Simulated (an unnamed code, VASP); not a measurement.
# ZnSe in two plane-wave programs, part 2 of 2

Wanted: the spread between two codes on one cell, functional and k mesh.

VASP 6.6.1 and the unnamed code.

So far: The structure; the unnamed code: single point, PBEsol.

### 3. VASP: single point, PBEsol

Level of this step: PBEsol; plane waves and PAW (Zn, Se) (VASP).

The same cell, functional, mesh and smearing now go to VASP, with its own data sets and cutoff.

Lines of VASP's logs that name or quote its potential files are left out.

Contents of INCAR:

```
SYSTEM = ZnSe
PREC = Normal
ENCUT = 300
EDIFF = 1E-06
NELM = 120
ISMEAR = 0
SIGMA = 0.05
LREAL = Auto
ALGO = Fast
GGA = PS
NBANDS = 109
LORBIT = 11
LWAVE = .FALSE.
LCHARG = .TRUE.
IDIPOL = 3
LDIPOL = .TRUE.
DIPOL = 0.5 0.5 0.445
LVHAR = .TRUE.
LVACPOTAV = .TRUE.
LELF = .TRUE.
NEDOS = 1500
```

Contents of POSCAR:

```
ZnSe
1.0
    8.0151967861      0.0000000000      0.0000000000
    0.0000000000      5.6676000000      0.0000000000
    0.0000000000      0.0000000000     26.0094975896
Zn Se
8 8
Direct
    0.2500000000      0.5000000000      0.3310329200
    0.7500000000      0.5000000000      0.3310329200
    0.5000000000      0.0000000000      0.4080739800
    0.0000000000      0.0000000000      0.4080739800
    0.7500000000      0.5010876671      0.4875163203
    0.2500000000      0.5010876671      0.4875163203
    0.0000000000      0.9282672617      0.5421610704
    0.5000000000      0.9282672617      0.5421610704
    0.5000000000      0.2500000000      0.3310329200
    0.0000000000      0.2500000000      0.3310329200
    0.7500000000      0.7500000000      0.4080739800
    0.2500000000      0.7500000000      0.4080739800
    0.0000000000      0.2543241304      0.4845313870
    0.5000000000      0.2543241304      0.4845313870
    0.2500000000      0.7304002361      0.5664002527
    0.7500000000      0.7304002361      0.5664002527
```

Contents of KPOINTS:

```
Automatic mesh
0
Gamma
2 3 1
0 0 0
```

Potentials, in the order of the species: Zn and Se (PBE family, release 64).

Command:

```bash
$ mpirun -np 4 vasp_std
```

Numbers of over 12 decimals in the logs are rounded to 6 here.

Output:

```text
[banner, memory and clock lines left out]
running    4 mpi-ranks, on    1 nodes
 distrk:  each k-point on    4 cores,    1 groups
 distr:  one band on    1 cores,    4 groups

 POSCAR found type information on POSCAR ZnSe
 POSCAR found :  2 types and      16 ions
|                                                                             |
|               ----> ADVICE to this user running VASP <----                  |
|                                                                             |
|     You enforced a specific xc type in the INCAR file but a different       |
|     [... a line on the potential file left out ...]
|     I HOPE YOU KNOW WHAT YOU ARE DOING!                                     |
|                                                                             |

 LDA part: xc-table for (Slater+PW92), standard interpolation
|                                                                             |
|           W    W    AA    RRRRR   N    N  II  N    N   GGGG   !!!           |
|           W    W   A  A   R    R  NN   N  II  NN   N  G    G  !!!           |
|           W    W  A    A  R    R  N N  N  II  N N  N  G       !!!           |
|           W WW W  AAAAAA  RRRRR   N  N N  II  N  N N  G  GGG   !            |
|           WW  WW  A    A  R   R   N   NN  II  N   NN  G    G                |
|           W    W  A    A  R    R  N    N  II  N    N   GGGG   !!!           |
|                                                                             |
|     The number of bands has been changed from the values supplied in        |
|     The orbitals not found in the WAVECAR file will be initialized with     |
|     random numbers, which is usually adequate. For correlated               |
|     calculations, however, you should redo the groundstate calculation.     |
|     I found NBANDS = 109. Now, NBANDS = 112.                                |
|                                                                             |

 POSCAR, INCAR and KPOINTS ok, starting setup
 FFT: planning ... GRIDC
 FFT: planning ... GRID_SOFT
 FFT: planning ... GRID
 WAVECAR not read
 entering main loop
       N       E                     dE             d eps       ncg     rms          rms(c)
DAV:   1     0.725026509930E+03    0.72503E+03   -0.43366E+04  1048   0.710E+02
DAV:   2     0.334151523892E+02   -0.69161E+03   -0.66308E+03  1064   0.205E+02
DAV:   3    -0.510857791378E+02   -0.84501E+02   -0.83502E+02  1064   0.751E+01
DAV:   4    -0.540349743072E+02   -0.29492E+01   -0.29424E+01  1040   0.130E+01
DAV:   5    -0.540880613251E+02   -0.53087E-01   -0.53071E-01  1064   0.173E+00    0.133E+01
RMM:   6    -0.509779762081E+02    0.31101E+01   -0.74871E+00  1024   0.932E+00    0.104E+01
RMM:   7    -0.506460078515E+02    0.33197E+00   -0.16267E+00  1090   0.403E+00    0.365E+00
RMM:   8    -0.506383509582E+02    0.76569E-02   -0.30184E-01  1193   0.138E+00    0.118E+00
RMM:   9    -0.506291448073E+02    0.92062E-02   -0.51519E-02  1094   0.812E-01    0.470E-01
RMM:  10    -0.506303199812E+02   -0.11752E-02   -0.10693E-02  1103   0.374E-01    0.176E-01
RMM:  11    -0.506320947599E+02   -0.17748E-02   -0.24567E-03  1119   0.136E-01    0.107E-01
RMM:  12    -0.506322435663E+02   -0.14881E-03   -0.53872E-04  1141   0.732E-02    0.370E-02
RMM:  13    -0.506325282662E+02   -0.28470E-03   -0.24662E-04  1132   0.376E-02    0.194E-02
RMM:  14    -0.506326866048E+02   -0.15834E-03   -0.71887E-05  1142   0.220E-02    0.173E-02
RMM:  15    -0.506327939900E+02   -0.10739E-03   -0.20927E-05  1143   0.130E-02    0.103E-02
RMM:  16    -0.506329444790E+02   -0.15049E-03   -0.25259E-05  1189   0.975E-03    0.583E-03
RMM:  17    -0.506330175851E+02   -0.73106E-04   -0.49183E-06   963   0.516E-03    0.217E-03
RMM:  18    -0.506330735382E+02   -0.55953E-04   -0.36005E-06   988   0.390E-03    0.236E-03
RMM:  19    -0.506330909630E+02   -0.17425E-04   -0.76753E-07   913   0.196E-03    0.171E-03
RMM:  20    -0.506331007077E+02   -0.97446E-05   -0.28252E-07   898   0.105E-03    0.607E-04
RMM:  21    -0.506331054263E+02   -0.47187E-05   -0.10652E-07   679   0.649E-04    0.265E-04
RMM:  22    -0.506331071309E+02   -0.17046E-05   -0.59196E-08   749   0.629E-04    0.310E-04
RMM:  23    -0.506331078463E+02   -0.71540E-06   -0.79950E-09   561   0.423E-04
|                                                                             |
|           W    W    AA    RRRRR   N    N  II  N    N   GGGG   !!!           |
|           W    W   A  A   R    R  NN   N  II  NN   N  G    G  !!!           |
|           W    W  A    A  R    R  N N  N  II  N N  N  G       !!!           |
|           W WW W  AAAAAA  RRRRR   N  N N  II  N  N N  G  GGG   !            |
|           WW  WW  A    A  R   R   N   NN  II  N   NN  G    G                |
|           W    W  A    A  R    R  N    N  II  N    N   GGGG   !!!           |
|                                                                             |
|     Did not find any points to average over, which means that no vacuum     |
|     field-free region was found. Please increase the size of  your cell     |
|     in the dimension of the dipole correction to obtain accurate            |
|     workfunction values.                                                    |
|                                                                             |

   1 F= -.50633108E+02 E0= -.50633108E+02  d E =-.169587E-10
```

Parts of OUTCAR (step 3):

```text
ion  position               nearest neighbor table
   1  0.250  0.500  0.331-   9 2.45  10 2.45  12 2.45
   2  0.750  0.500  0.331-   9 2.45  10 2.45  11 2.45
   3  0.500  0.000  0.408-  11 2.45  12 2.45   9 2.45  14 2.46
   4  0.000  0.000  0.408-  11 2.45  12 2.45  10 2.45  13 2.46
   5  0.750  0.501  0.488-  16 2.43  14 2.44  13 2.44  11 2.50
   6  0.250  0.501  0.488-  15 2.43  14 2.44  13 2.44  12 2.50
   7  0.000  0.928  0.542-  13 2.38  15 2.38  16 2.38
   8  0.500  0.928  0.542-  14 2.38  15 2.38  16 2.38
   9  0.500  0.250  0.331-   1 2.45   2 2.45   3 2.45
  10  0.000  0.250  0.331-   1 2.45   2 2.45   4 2.45
  11  0.750  0.750  0.408-   3 2.45   4 2.45   2 2.45   5 2.50
  12  0.250  0.750  0.408-   3 2.45   4 2.45   1 2.45   6 2.50
  13  0.000  0.254  0.485-   7 2.38   6 2.44   5 2.44   4 2.46
  14  0.500  0.254  0.485-   8 2.38   6 2.44   5 2.44   3 2.46
  15  0.250  0.730  0.566-   7 2.38   8 2.38   6 2.43
  16  0.750  0.730  0.566-   7 2.38   8 2.38   5 2.43

  LATTYP: Found a simple orthorhombic cell.
 ALAT       =     5.6676000000
 B/A-ratio  =     1.4142135624
 C/A-ratio  =     4.5891554784

 Subroutine GETGRP returns: Found  2 space group operations
 (whereof  2 operations were pure point group operations)

The static configuration has the point symmetry C_1h.

 Found      4 irreducible k-points:

   k-points           NKPTS =      4   k-points in BZ     NKDIM =      4   number of bands    NBANDS=    112

   dimension x,y,z NGX =    36 NGY =   24 NGZ =  112
   dimension x,y,z NGXF=    72 NGYF=   48 NGZF=  224

   ENCUT  =  300.0 eV  22.05 Ry    4.70 a.u.  11.32  8.00 36.73*2*pi/ulx,y,z

   NELECT =     144.0000    total number of electrons

 k-points in reciprocal lattice and weights: Automatic mesh
   0.00000000  0.00000000  0.00000000       0.167
   0.50000000  0.00000000  0.00000000       0.167
   0.00000000  0.33333333  0.00000000       0.333
   0.50000000  0.33333333  0.00000000       0.333

 dipolmoment           0.000000      0.000000      0.085301 electrons x Angstroem

 average (electrostatic) potential at core
       1 -41.7971       2 -41.7971       3 -41.6562       4 -41.6562       5 -41.7401
       6 -41.7401       7 -41.8162       8 -41.8162       9 -60.1594      10 -60.1594
      11 -60.7773      12 -60.7773      13 -60.7818      14 -60.7818      15 -60.3983
      16 -60.3983

 E-fermi :  -3.1022

 k-point     1 :       0.0000    0.0000    0.0000
  band No.  band energies     occupation
    ...
     68      -3.9567      2.00000
     69      -3.7632      2.00000
     70      -3.6589      2.00000
     71      -3.5735      2.00000
     72      -3.3227      2.00000
     73      -1.9446      0.00000
     74      -0.9507      0.00000
     75      -0.7450      0.00000
     76      -0.6370      0.00000
     77      -0.1899      0.00000
    ...

 k-point     2 :       0.5000    0.0000    0.0000
  band No.  band energies     occupation
    ...
     68      -4.5416      2.00000
     69      -4.1416      2.00000
     70      -4.1416      2.00000
     71      -3.6841      2.00000
     72      -3.6841      2.00000
     73      -1.1198      0.00000
     74      -1.1198      0.00000
     75       0.0444      0.00000
     76       0.0444      0.00000
     77       0.3147      0.00000
    ...

 k-point     3 :       0.0000    0.3333    0.0000
  band No.  band energies     occupation
    ...
     68      -4.0009      2.00000
     69      -3.9769      2.00000
     70      -3.7692      2.00000
     71      -3.7341      2.00000
     72      -3.5840      2.00000
     73      -1.3026      0.00000
     74      -1.1893      0.00000
     75      -0.4837      0.00000
     76      -0.2624      0.00000
     77      -0.1999      0.00000
    ...

  Total       -4.3965460     -4.0113180     -1.2448441      0.0000000      2.0413716      0.0000000
  in kB       -5.9617925     -5.4394167     -1.6880302      0.0000000      2.7681352      0.0000000
  external PRESSURE =      -4.3630798 kB  Pullay stress =       0.0000000 kB

  energy-cutoff  :      300.00
  volume of cell :     1181.53
      direct lattice vectors                 reciprocal lattice vectors
     8.015196786  0.000000000  0.000000000     0.124763000  0.000000000  0.000000000
     0.000000000  5.667600000  0.000000000     0.000000000  0.176441527  0.000000000
     0.000000000  0.000000000 26.009497590     0.000000000  0.000000000  0.038447494

 POSITION                                       TOTAL-FORCE (eV/Angst)
 -----------------------------------------------------------------------------------
      2.00380      2.83380      8.61000        -0.000000     -1.069630      1.109821
      6.01140      2.83380      8.61000         0.000000     -1.069630      1.109821
      4.00760      0.00000     10.61380         0.000000      0.254223     -0.102250
      0.00000      0.00000     10.61380         0.000000      0.254223     -0.102250
      6.01140      2.83996     12.68005         0.000000      0.013783      0.002530
      2.00380      2.83996     12.68005         0.000000      0.013783      0.002530
      0.00000      5.26105     14.10134         0.000000     -0.015528      0.016583
      4.00760      5.26105     14.10134        -0.000000     -0.015528      0.016583
      4.00760      1.41690      8.61000         0.000000      0.544525     -0.807795
      0.00000      1.41690      8.61000         0.000000      0.544525     -0.807795
      6.01140      4.25070     10.61380         0.000000      0.265045     -0.211166
      2.00380      4.25070     10.61380         0.000000      0.265045     -0.211166
      0.00000      1.44141     12.60242         0.000000      0.012299     -0.005354
      4.00760      1.44141     12.60242         0.000000      0.012299     -0.005354
      2.00380      4.13962     14.73179         0.000000     -0.004717     -0.002368
      6.01140      4.13962     14.73179         0.000000     -0.004717     -0.002368
 -----------------------------------------------------------------------------------
    total drift:                                0.000000      0.015592     -0.091496

  FREE ENERGIE OF THE ION-ELECTRON SYSTEM (eV)
  ---------------------------------------------------
  free  energy   TOTEN  =       -50.6331078463 eV

  energy  without entropy=      -50.6331078463  energy(sigma->0) =      -50.63310785

 vacuum level on the upper side and lower side of the slab         2.296         1.956

 total charge
# of ion       s       p       d       tot
------------------------------------------
    1        0.558   0.348   9.771  10.677
    2        0.558   0.348   9.771  10.677
    3        0.538   0.451   9.774  10.764
    4        0.538   0.451   9.774  10.764
    5        0.538   0.453   9.775  10.766
    6        0.538   0.453   9.775  10.766
    7        0.581   0.420   9.769  10.770
    8        0.581   0.420   9.769  10.770
    9        1.448   2.361   0.022   3.831
   10        1.448   2.361   0.022   3.831
   11        1.442   2.392   0.030   3.865
   12        1.442   2.392   0.030   3.865
   13        1.438   2.421   0.033   3.892
   14        1.438   2.421   0.033   3.892
   15        1.454   2.372   0.028   3.855
   16        1.454   2.372   0.028   3.855
--------------------------------------------------
tot         15.996  22.437  78.406 116.839

[... 1 further part left out ...]
```

### 4. Comparison

Known differences besides the PAW data sets themselves: the data sets hold 224 valence electrons in the unnamed code (default PAW (the set named soft_2) files) and 144 in VASP; the cutoff is 420 eV in the unnamed code and 300 eV in VASP (PREC = Normal, projectors in real space); the unnamed code makes its cores anew for this functional, VASP keeps those of its PBE data sets; VASP leaves aspherical gradient terms in its spheres out (LASPH is not set), the unnamed code keeps them. Total energies have different zeros and are not compared.

Compared:

```tsv
quantity	unnamed code	VASP	difference
gap on the k mesh (eV)	1.390	1.378	+0.012
```

Forces on 10 of the 16 atoms, picked by the larger force of the two programs (eV/Å; atoms numbered as in POSCAR):

```tsv
atom	unnamed code x, y, z	VASP x, y, z
Zn1	0.000, -1.072, 1.137	0.000, -1.070, 1.110
Zn2	0.000, -1.072, 1.137	0.000, -1.070, 1.110
Zn3	0.000, 0.254, -0.099	0.000, 0.254, -0.102
Zn4	0.000, 0.254, -0.099	0.000, 0.254, -0.102
Se9	0.000, 0.553, -0.794	0.000, 0.545, -0.808
Se10	0.000, 0.553, -0.794	0.000, 0.545, -0.808
Se11	0.000, 0.265, -0.216	0.000, 0.265, -0.211
Se12	0.000, 0.265, -0.216	0.000, 0.265, -0.211
Se15	0.000, 0.007, -0.043	0.000, -0.005, -0.002
Se16	0.000, 0.007, -0.043	0.000, -0.005, -0.002
```

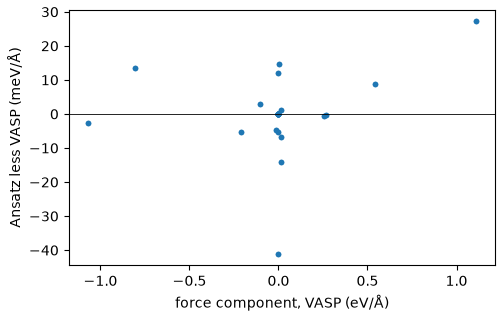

Difference of the force components against their size.

The forces differ by 12 meV/Å r.m.s., which is 3.1 % of the r.m.s. force of 0.38 eV/Å (both taken over all components).

### 5. What came out

* r.m.s. force difference (single point, PBEsol): 3.1 % of the r.m.s. force

The r.m.s. force difference is 3.1 % of the r.m.s. force (single point, PBEsol), at about the 3 % picked in this series as the mark of a large difference. Differences of this kind measure data sets and numerical settings, not the functional's error against experiment.

[Lines on the potential files, build, host, timing and source positions are cut from VASP's logs without a mark.]

[Logs are printed without paths, hosts, clocks, repeated set-up lines and the standing remarks that a program may print on its own settings, such as how far it seeks lower states.]

[Hosts, paths, dates, database ids (printed as entryN), source tags and the programs' standing remarks are cut or masked in the printed files.]
